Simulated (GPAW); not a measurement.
# Core-hole calculation of the Ge K edge in Mg2Ge (Fm-3m), part 2 of 2

What does one-electron theory with a core hole give for the Ge K edge of Mg2Ge (Fm-3m)?

GPAW 26.7.0; X-ray absorption from dipole matrix elements to empty bands, plane-wave PAW LDA.

So far. Step 2 (Ground state of the crystal): The mesh shows a gap of only 0.26 eV, so the system is treated as a metal and the core electron is put at the Fermi level (neutral cell). Step 3 (Spectrum without a core hole, Ge atom 1): Main maxima below 29 eV (height): 7.2 eV (1.45), 13.6 eV (1.06) and 19.8 eV (1.36). A K edge sees empty p states on the absorber.

The database entry behind the starting cell differs from later determinations by our own check (0.1 to 0.3 % short, probably kX units), so it need not match the best structure at ambient conditions.

## 5. Spectrum with XCH, Ge atom 1

The holes are 6.4 Å apart. In GPAW the data set carries the hole's charge, so charge=0 means a charged cell and charge=-1 a neutral one. The excited electron is kept in the cell, where it fills the lowest empty states and screens the hole. After the field has converged, empty bands are computed with the density fixed and the dipole matrix elements are summed.

The input, xas.py:

```python
import numpy as np
from ase import Atoms
from ase.parallel import parprint, paropen
from gpaw import GPAW, PW, FermiDirac, Mixer, MixerDif, setup_paths
from gpaw.test import gen
setup_paths.insert(0, '.')
gen('Ge', name='fch1s', xcname='LDA', corehole=(1, 0, 1), write_xml=True)
from gpaw.mpi import world
world.barrier()

atoms = Atoms('Ge4Mg8',
    cell=[[-6.378, 0, 0],
     [0, 0, 6.378],
     [0, 6.378, 0]],
    scaled_positions=[[0, 0, 0],
     [0, 0.5, 0.5],
     [0.5, 0, 0.5],
     [0.5, 0.5, 0],
     [0.25, 0.75, 0.75],
     [0.25, 0.25, 0.25],
     [0.75, 0.75, 0.25],
     [0.75, 0.25, 0.75],
     [0.75, 0.25, 0.25],
     [0.75, 0.75, 0.75],
     [0.25, 0.25, 0.75],
     [0.25, 0.75, 0.25]],
    pbc=True)
atoms.calc = calc = GPAW(legacy_gpaw=True, mode=PW(430, force_complex_dtype=True), xc='LDA', setups={0: 'fch1s'},
    kpts={'size': (4, 4, 4), 'gamma': True}, occupations=FermiDirac(0.1),
    charge=-1, mixer=Mixer(0.1, 5, 50), maxiter=150,
    convergence={'density': 0.0001, 'eigenstates': 1e-6}, txt='scf.txt')
energy = atoms.get_potential_energy() + calc.get_reference_energy()
ef = calc.get_fermi_level()
out = dict(energy=energy, fermi=ef, forces=atoms.get_forces().tolist())
parprint(f'all-electron energy {energy:.4f} eV, Fermi level {ef:.4f} eV')
ev = np.array([[calc.get_eigenvalues(k, s) for k in range(len(calc.get_ibz_k_points()))] for s in range(calc.get_number_of_spins())])
out['homo'], out['lumo'], out['counts'] = ev[ev < ef].max(), ev[ev > ef].min(), sorted(set((ev < ef).sum((0, 2)).tolist()))
out['filled'] = (ev[:, 0] < ef).sum(1).tolist()

from ase.units import Ha
from gpaw.xas import dipole_matrix_elements
nb = int(calc.get_number_of_electrons() / 2) + 157
top, nb = nb, nb + 8 + nb // 12
nscf = calc.fixed_density(kpts={'size': (4, 4, 4), 'gamma': True}, nbands=nb,
    convergence={'bands': top, 'eigenstates': 5e-3}, maxiter=60, txt='nscf.txt')
cell = atoms.cell.array
ops = [cell.T @ U.T @ np.linalg.inv(cell.T) for U in nscf.wfs.kd.symmetry.op_scc]
E = np.arange(-6, 34, 0.1)
fwhm = np.interp(E, [4, 25], [1.96, 3.5])
Y, X, zero, highest = 0, 0, 1e9, 1e9
for spin in range(nscf.get_number_of_spins()):
    wfs = nscf.wfs
    mine = wfs.bd.get_slice()  # this rank's bands
    A = dipole_matrix_elements(wfs.setups[0])
    eps = np.zeros((wfs.kd.nibzkpts, nb))
    d = np.zeros((3, A.shape[1], wfs.kd.nibzkpts, nb), complex)
    for kpt in wfs.kpt_u:
        if kpt.s == spin and 0 in kpt.P_ani:
            eps[kpt.k, mine] = kpt.eps_n * Ha
            d[:, :, kpt.k, mine] = (kpt.weight * wfs.nspins / 2) ** 0.5 * np.inner(A, kpt.P_ani[0])
    world.sum(eps)
    world.sum(d)
    T = np.einsum('amkn,bmkn->abkn', d, d.conj()).real
    T = sum(np.einsum('ai,ijkn,bj->abkn', R, T, R) for R in ops) / len(ops)
    empty = eps > ef
    zero, highest = min(zero, eps[empty].min()), min(highest, eps[:, top - 1].min())
    lines = [(eps, T, empty)] if spin == 0 else lines + [(eps, T, empty)]
for eps, T, empty in lines:
    f = np.einsum('aakn->akn', T).reshape(3, -1)
    x = eps.ravel() - zero
    w = np.interp(x, E, fwhm) / 2.35482
    g = np.exp(-0.5 * ((E[:, None] - x) / w) ** 2) / (w * (2 * np.pi) ** 0.5)
    Y = Y + (f * empty.ravel()) @ g.T
    X = X + (f * ~empty.ravel()) @ g.T
out.update(E=E.round(2).tolist(), xas=Y.tolist(), xes=X.tolist(), zero=zero, valid=highest - zero, nk=len(eps), nb=nb)
for i in range(0, len(E), 10):
    parprint(f'{E[i]:7.2f}', *(f'{v:10.3e}' for v in Y[:, i]))
import json
with paropen('out.json', 'w') as f:
    json.dump(out, f)
```

Launch:

```sh
OMP_NUM_THREADS=1 mpirun -n 4 gpaw python xas.py
```

Numbers of over 12 decimals in the logs are rounded to 6 here.

The log of the run:

```text
Input parameters:
  charge: -1
  convergence: {density: 0.0001,
                eigenstates: 1e-06}
  kpts: {gamma: True,
         size: (4, 4, 4)}
  maxiter: 150
  mixer: {backend: pulay,
          beta: 0.1,
          method: separate,
          nmaxold: 5,
          weight: 50}
  mode: {ecut: 430.0,
         force_complex_dtype: True,
         name: pw}
  occupations: {fixmagmom: False,
                name: fermi-dirac,
                width: 0.1}
  setups: {0: fch1s}

Initialize ...

[... PAW data sets ...]

Reference energy: -260362.723850  # eV

Spin-paired calculation

[... convergence settings ...]
Symmetries present (total): 48
  [... symmetry matrices ...]

64 k-points: 4 x 4 x 4 Monkhorst-Pack grid + [1/8,1/8,1/8]
10 k-points in the irreducible part of the Brillouin zone
       k-points in crystal coordinates                weights
   0:     0.00000000    0.00000000    0.00000000          1/64
   1:     0.25000000    0.00000000    0.00000000          6/64
   2:     0.25000000    0.25000000    0.00000000         12/64
   3:     0.25000000    0.25000000    0.25000000          8/64
   4:     0.50000000    0.00000000    0.00000000          3/64
   5:     0.50000000    0.25000000    0.00000000         12/64
   6:     0.50000000    0.25000000    0.25000000         12/64
   7:     0.50000000    0.50000000    0.00000000          3/64
   8:     0.50000000    0.50000000    0.25000000          6/64
   9:     0.50000000    0.50000000    0.50000000          1/64

Wave functions: Plane wave expansion
  Cutoff energy: 430.000 eV
  Number of coefficients (min, max): 5222, 5294
  Pulay-stress correction: 0.000000 eV/Ang^3 (de/decut=0.000000)
  Using FFTW library
  Wavefunction extrapolation:
    Improved wavefunction reuse through dual PAW basis

Occupation numbers: Fermi-Dirac:
  width: 0.1000  # eV

Eigensolver
   Davidson(niter=2)

Densities:
  Coarse grid: 32*32*32 grid
  Fine grid: 64*64*64 grid
  Total Charge: 0.000000

Density mixing:
  Method: separate
  Backend: pulay
  Linear mixing parameter: 0.1
  old densities: 5
  Width of damping distribution: 1.1
  Damping of long wavelength oscillations: 50

[... Hamiltonian set-up ...]
Number of atoms: 12
Number of atomic orbitals: 80
Number of bands in calculation: 63
Number of valence electrons: 97
Bands to converge: occupied

... initialized

Initializing position-dependent things.

Density initialized from atomic densities
Creating initial wave functions:
  63 bands from LCAO basis set

          Mg      Mg
        Mg      Mg

                     Ge
          MGe     Mg
        Mg      Mg

             Ge
                   Ge

Atomic positions and initial magnetic moments

Positions:
   0 Ge     0.000000    0.000000    0.000000    ( 0.0000,  0.0000,  0.0000)
   1 Ge     0.000000    3.189000    3.189000    ( 0.0000,  0.0000,  0.0000)
   2 Ge    -3.189000    3.189000    0.000000    ( 0.0000,  0.0000,  0.0000)
   3 Ge    -3.189000    0.000000    3.189000    ( 0.0000,  0.0000,  0.0000)
   4 Mg    -1.594500    4.783500    4.783500    ( 0.0000,  0.0000,  0.0000)
   5 Mg    -1.594500    1.594500    1.594500    ( 0.0000,  0.0000,  0.0000)
   6 Mg    -4.783500    1.594500    4.783500    ( 0.0000,  0.0000,  0.0000)
   7 Mg    -4.783500    4.783500    1.594500    ( 0.0000,  0.0000,  0.0000)
   8 Mg    -4.783500    1.594500    1.594500    ( 0.0000,  0.0000,  0.0000)
   9 Mg    -4.783500    4.783500    4.783500    ( 0.0000,  0.0000,  0.0000)
  10 Mg    -1.594500    4.783500    1.594500    ( 0.0000,  0.0000,  0.0000)
  11 Mg    -1.594500    1.594500    4.783500    ( 0.0000,  0.0000,  0.0000)

Unit cell:
           periodic     x           y           z      points  spacing
  1. axis:    yes   -6.378000    0.000000    0.000000    32     0.1993
  2. axis:    yes    0.000000    0.000000    6.378000    32     0.1993
  3. axis:    yes    0.000000    6.378000    0.000000    32     0.1993

  Lengths:   6.378000   6.378000   6.378000
  Angles:   90.000000  90.000000  90.000000

Effective grid spacing dv^(1/3) = 0.1993

iter:   1   -52.420699
iter:   2   -51.039932   -1.02  -1.17
iter:   3   -49.381927   -1.06  -1.23
iter:   4   -49.260812   -2.02  -1.45
iter:   5   -49.229518   -2.45  -1.69
iter:   6   -49.207004   -3.13  -2.14
iter:   7   -49.197960c  -3.90  -2.72
iter:   8   -49.198528c  -4.71  -3.10
iter:   9   -49.197295c  -4.92  -3.12
iter:  10   -49.197309c  -5.92  -3.85
iter:  11   -49.197300c  -6.84c -3.85
iter:  12   -49.197304c  -7.74c -4.05c

Converged after 12 iterations.

Dipole moment: (0.000000, -0.000000, -0.000000) |e|*Ang

Energy contributions relative to reference atoms: (reference = -260362.723850)

Kinetic:        +54.634485
Potential:      -40.722407
External:        +0.000000
XC:             -62.513897
Entropy (-ST):   -0.098542
Local:           -0.546215
SIC:             +0.000000
--------------------------
Free energy:    -49.246575
Extrapolated:   -49.197304

Showing only first 2 kpts
 Kpt  Band  Eigenvalues  Occupancy
  0    46      4.07403    1.99988
  0    47      4.07403    1.99988
  0    48      4.25100    1.99929
  0    49      4.41697    1.99627

  1    46      3.62409    2.00000
  1    47      3.62409    2.00000
  1    48      4.83524    1.78157
[...]
Fermi level: 5.04511

No gap
No difference between direct/indirect transitions

Forces in eV/Ang:
  0 Ge   -0.00000    0.00000    0.00000
  1 Ge    0.00000    0.00000    0.00000
  2 Ge    0.00000    0.00000   -0.00000
  3 Ge   -0.00000    0.00000    0.00000
  4 Mg   -0.18036   -0.18036   -0.18036
  5 Mg   -0.18036    0.18036    0.18036
  6 Mg    0.18036    0.18036   -0.18036
  7 Mg    0.18036   -0.18036    0.18036
  8 Mg    0.18036    0.18036    0.18036
  9 Mg    0.18036   -0.18036   -0.18036
 10 Mg   -0.18036   -0.18036    0.18036
 11 Mg   -0.18036    0.18036   -0.18036
Scalar-relativistic atomic LDA calculation for Ge (Germanium, Z=32)
Core hole in 1s state (1s occupation: 1.0)
600 radial gridpoints.
|------------------------------------------------|
|------------------------------------------------|
[... the atom generator's iteration count ...]

Energy contributions:
-------------------------
Kinetic:    +1710.844898
XC:           -67.597811
Potential:  -3329.726068
-------------------------
Total:      -1686.478981

state      eigenvalue         ekin         rmax
-----------------------------------------------
1s^1.0 :  -416.103699   523.355709        0.031
2s^2.0 :   -53.782400   103.896801        0.173
2p^6.0 :   -48.117020   102.755257        0.137
3s^2.0 :    -7.160435    24.110857        0.528
3p^6.0 :    -5.251718    22.074494        0.522
3d^10.0:    -1.883494    17.161147        0.474
4s^2.0 :    -0.854104     3.249899        1.605
4p^2.0 :    -0.499182     2.192049        1.892
-----------------------------------------------
(units: Bohr and Hartree)

Generating PAW setup
Kinetic energy of the core from tauc = 1717.033517
Cutoffs:
rc(s)=1.900
rc(p)=1.900
rc(d)=1.900
rc(vbar)=1.710
rc(comp)=1.900
rc(nct)=1.900

Kinetic energy of the core states: 1699.961004
Charge: 1.0
Core electrons: 27.0
Valence electrons: 4.0
Pseudo-core charge: 1.602677
Shape function alpha=2.770
Pseudo-electron charge 5.996832
state    eigenvalue         norm
--------------------------------
4s(2) :    -0.854104     1.171742
*s    :     0.145896
4p(2) :    -0.499182     1.025335
*p    :     0.500818
*d    :     0.000000
--------------------------------

Diagonalizing with gridspacing h=0.050

state   all-electron     PAW
-------------------------------
4s:      -0.854104    -0.854489
4p:      -0.499182    -0.499521
*d:                   -0.122195
*f:                   -0.020524
-------------------------------
all-electron energy -260411.9212 eV, Fermi level 5.0451 eV
[...]
31.00  8.718e-08  8.718e-08  8.718e-08
  32.00  8.744e-08  8.744e-08  8.744e-08
  33.00  9.032e-08  9.032e-08  9.032e-08
```

Wall time 55 s (4 MPI ranks of Intel Xeon Platinum 8488C (Sapphire Rapids), shared host); peak memory 0.34 GiB.

The Ge K spectrum, Ge atom 1, excited-electron core hole (neutral cell) (energy from the lowest empty level; intensity scaled to a mean of 1 over the first 20 eV):

```csv
E (eV),intensity
-2.0,0.00
-0.5,0.13
1.0,0.64
2.5,1.04
4.0,1.25
5.5,1.38
7.0,1.06
8.5,0.61
10.0,0.92
11.5,0.99
13.0,0.93
14.5,1.01
16.0,1.11
17.5,1.10
19.0,1.06
20.5,0.79
22.0,0.53
23.5,0.48
25.0,0.49
26.5,0.51
28.0,0.56
29.5,0.61
```

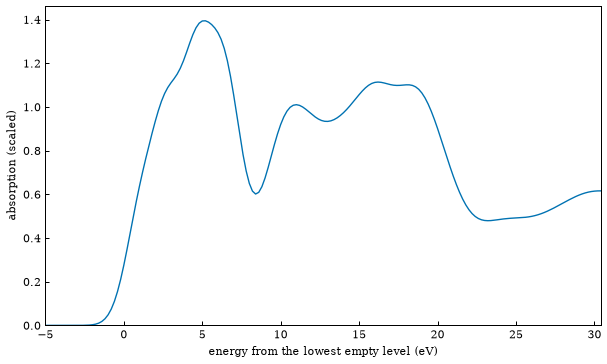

The Ge K edge, Ge atom 1, excited-electron core hole (neutral cell): main maxima at 5.2, 11.0 and 16.2 eV.

Main maxima below 29 eV (height): 5.2 eV (1.39), 11.0 eV (1.01) and 16.2 eV (1.11). 

## 6. Reference energy of the supercell

The cutoff changes for the next run, so it gets a reference energy of its own.

The input, scf.py:

```python
import numpy as np
from ase import Atoms
from ase.parallel import parprint, paropen
from gpaw import GPAW, PW, FermiDirac, Mixer, MixerDif, setup_paths
from gpaw.test import gen
setup_paths.insert(0, '.')
gen('Ge', name='nch1s', xcname='LDA', corehole=(1, 0, 0), write_xml=True)
from gpaw.mpi import world
world.barrier()

atoms = Atoms('Ge4Mg8',
    cell=[[-6.378, 0, 0],
     [0, 0, 6.378],
     [0, 6.378, 0]],
    scaled_positions=[[0, 0, 0],
     [0, 0.5, 0.5],
     [0.5, 0, 0.5],
     [0.5, 0.5, 0],
     [0.25, 0.75, 0.75],
     [0.25, 0.25, 0.25],
     [0.75, 0.75, 0.25],
     [0.75, 0.25, 0.75],
     [0.75, 0.25, 0.25],
     [0.75, 0.75, 0.75],
     [0.25, 0.25, 0.75],
     [0.25, 0.75, 0.25]],
    pbc=True)
atoms.calc = calc = GPAW(legacy_gpaw=True, mode=PW(160, force_complex_dtype=True), xc='LDA', setups={0: 'nch1s'},
    kpts={'size': (4, 4, 4), 'gamma': True}, occupations=FermiDirac(0.1),
    charge=0, mixer=Mixer(0.1, 5, 50), maxiter=150,
    convergence={'density': 0.0001, 'eigenstates': 1e-6}, txt='scf.txt')
energy = atoms.get_potential_energy() + calc.get_reference_energy()
ef = calc.get_fermi_level()
out = dict(energy=energy, fermi=ef, forces=atoms.get_forces().tolist())
parprint(f'all-electron energy {energy:.4f} eV, Fermi level {ef:.4f} eV')
ev = np.array([[calc.get_eigenvalues(k, s) for k in range(len(calc.get_ibz_k_points()))] for s in range(calc.get_number_of_spins())])
out['homo'], out['lumo'], out['counts'] = ev[ev < ef].max(), ev[ev > ef].min(), sorted(set((ev < ef).sum((0, 2)).tolist()))
out['filled'] = (ev[:, 0] < ef).sum(1).tolist()
import json
with paropen('out.json', 'w') as f:
    json.dump(out, f)
```

Launch:

```sh
OMP_NUM_THREADS=1 mpirun -n 4 gpaw python scf.py
```

The log of the run:

```text
Input parameters:
  convergence: {density: 0.0001,
                eigenstates: 1e-06}
  kpts: {gamma: True,
         size: (4, 4, 4)}
  maxiter: 150
  mixer: {backend: pulay,
          beta: 0.1,
          method: separate,
          nmaxold: 5,
          weight: 50}
  mode: {ecut: 160.0,
         force_complex_dtype: True,
         name: pw}
  occupations: {fixmagmom: False,
                name: fermi-dirac,
[...]
4s(2) :    -0.438785     1.111852
*s    :     0.561215
4p(2) :    -0.148734     1.010717
*p    :     0.851266
*d    :     0.000000
--------------------------------

Diagonalizing with gridspacing h=0.050

state   all-electron     PAW
-------------------------------
4s:      -0.438785    -0.439067
4p:      -0.148734    -0.148919
*d:                    0.033272
*f:                    0.068661
-------------------------------
all-electron energy -271523.2977 eV, Fermi level 4.4498 eV
[key lines of the parts left out:]
Converged after 9 iterations.
Dipole moment: (0.000000, -0.000000, -0.000000) |e|*Ang
Free energy:    -34.200466
Fermi level: 4.44982
```

The job ended after 7 s (4 MPI ranks; peak memory 0.18 GiB; 27 s of CPU time).

The run finished; it serves as a test, and its numbers are not taken as the result.

## 7. Spectrum with XCH, Ge atom 1

Another set-up is tried: cutoff (eV) to 160.

Changes to xas.py since step 5:

```diff
@@ -27,3 +27,3 @@
     pbc=True)
-atoms.calc = calc = GPAW(legacy_gpaw=True, mode=PW(430, force_complex_dtype=True), xc='LDA', setups={0: 'fch1s'},
+atoms.calc = calc = GPAW(legacy_gpaw=True, mode=PW(160, force_complex_dtype=True), xc='LDA', setups={0: 'fch1s'},
     kpts={'size': (4, 4, 4), 'gamma': True}, occupations=FermiDirac(0.1),
@@ -43,3 +43,3 @@
 top, nb = nb, nb + 8 + nb // 12
-nscf = calc.fixed_density(kpts={'size': (4, 4, 4), 'gamma': True}, nbands=nb,
+nscf = calc.fixed_density(kpts={'size': (3, 3, 3), 'gamma': True}, nbands=nb,
     convergence={'bands': top, 'eigenstates': 5e-3}, maxiter=60, txt='nscf.txt')
```

Launch:

```sh
OMP_NUM_THREADS=1 mpirun -n 4 gpaw python xas.py
```

The log of the run:

```text
Input parameters:
  charge: -1
  convergence: {density: 0.0001,
                eigenstates: 1e-06}
  kpts: {gamma: True,
         size: (4, 4, 4)}
  maxiter: 150
  mixer: {backend: pulay,
          beta: 0.1,
          method: separate,
          nmaxold: 5,
          weight: 50}
  mode: {ecut: 160.0,
         force_complex_dtype: True,
         name: pw}
  occupations: {fixmagmom: False,
[...]
*p    :     0.500818
*d    :     0.000000
--------------------------------

Diagonalizing with gridspacing h=0.050

state   all-electron     PAW
-------------------------------
4s:      -0.854104    -0.854489
4p:      -0.499182    -0.499521
*d:                   -0.122195
*f:                   -0.020524
-------------------------------
all-electron energy -260406.8265 eV, Fermi level 5.0554 eV
[...]
32.00  8.852e-08  8.852e-08  8.852e-08
  33.00  9.243e-08  9.243e-08  9.243e-08
[key lines of the parts left out:]
Converged after 11 iterations.
Dipole moment: (0.000000, -0.000000, -0.000000) |e|*Ang
Free energy:    -44.151903
Fermi level: 5.05544
```

Run time: 13 s. Hardware: 4 MPI ranks; peak memory 0.22 GiB; 49 s of CPU time.

The run finished. A setting was moved off its sound value on purpose, so it serves as a test and not as the result.

The fault put into the input: the cutoff is far too low.

This run also has another mesh (3×3×3 against 4×4×4), so the 7 % r.m.s. difference can't be laid on the changed setting alone. The highest intensity below 24 eV goes from 5.2 eV (1.39) to 4.4 eV (1.43).

```csv
E (eV),first run,this run
-2.0,0.00,0.00
-0.5,0.13,0.10
1.0,0.64,0.69
2.5,1.04,0.93
4.0,1.25,1.38
5.5,1.38,1.27
7.0,1.06,1.13
8.5,0.61,0.58
10.0,0.92,0.83
11.5,0.99,1.12
13.0,0.93,0.84
14.5,1.01,1.03
16.0,1.11,1.15
17.5,1.10,1.06
19.0,1.06,1.11
20.5,0.79,0.83
22.0,0.53,0.51
23.5,0.48,0.48
25.0,0.49,0.52
26.5,0.51,0.51
28.0,0.56,0.57
29.5,0.61,0.61
```

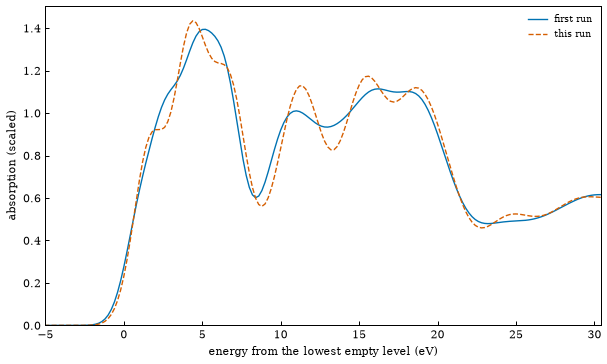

This run beside the first core-hole run.

## 8. What the core hole does

Both curves are counted from their own zero, so only the shift of weight within the empty states shows.

```csv
E (eV),no hole,XCH
-2.0,0.00,0.00
-1.0,0.00,0.05
0.0,0.05,0.28
1.0,0.28,0.64
2.0,0.60,0.93
3.0,0.82,1.11
4.0,1.02,1.25
5.0,1.15,1.39
6.0,1.21,1.34
7.0,1.44,1.06
8.0,1.20,0.65
9.0,0.75,0.67
10.0,0.79,0.92
11.0,0.93,1.01
12.0,0.96,0.97
13.0,1.03,0.93
14.0,1.05,0.97
15.0,1.02,1.06
16.0,1.14,1.11
17.0,1.25,1.10
18.0,1.26,1.10
19.0,1.31,1.06
20.0,1.35,0.90
21.0,1.20,0.68
22.0,0.91,0.53
23.0,0.67,0.48
24.0,0.59,0.49
25.0,0.57,0.49
26.0,0.55,0.50
27.0,0.55,0.52
28.0,0.59,0.56
29.0,0.66,0.60
30.0,0.69,0.61
```

With each curve scaled to its own mean, the area from −2 to 6 eV with the hole is 6.3 against 4.5, and the centre of weight from −1 to 20 eV moves by -0.9 eV: the hole pulls the absorber's empty states down.

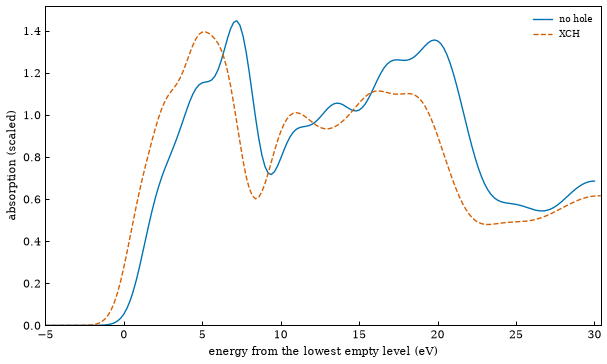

The Ge K edge with and without the core hole, each from its own zero; the highest intensity below 24 eV lies at 5.2 eV with the hole.

## 9. Outcome

```
absorber and edge             : Ge K, atom 1 of the ground-state input (counted from 1)
surroundings                  : 8 Mg at 2.76 Å (cubic, site symmetry m-3m)
highest intensity below 24 eV : 5.2 eV above the zero, height 1.39
```

What this shows: The Ge K edge of atom 1, with 8 Mg at 2.76 Å (cubic, site symmetry m-3m), has its highest intensity of the first 24 eV at 5.2 eV above the zero, 1.4 times the mean level of the first 20 eV (Gaussian full width 1.96 eV up to 4 eV, rising linearly to 3.5 eV at 25 eV). With each curve scaled to its own mean, the area from −2 to 6 eV with the hole is 6.3 against 4.5, and the centre of weight from −1 to 20 eV moves by -0.9 eV: the hole pulls the absorber's empty states down. The script folds with a Gaussian, whereas the core hole's own line is a Lorentzian, so the onset is too steep and the first peak too high. The holes are only 6.4 Å apart, so the shape is probably not converged with cell size; no larger cell was run here. The structure is a published determination, not relaxed.

[Banner, clock and machine lines of the logs are left out without a mark of their own.]

[Logs are printed without paths, hosts, clocks, repeated set-up lines and the standing remarks that a program may print on its own settings, such as how far it seeks lower states.]

[Hosts, paths, dates, database ids (printed as entryN), source tags and the programs' standing remarks are cut or masked in the printed files.]

[Lists of maxima count a maximum above −3 eV only where it reaches 4 % of the highest in the window and stands out from its surroundings by 2 % of it (1.5 % where it reaches 55 %); shoulders and weaker maxima are passed over, and of the rest the first, up to two pre-edge ones and the few strongest are named.]
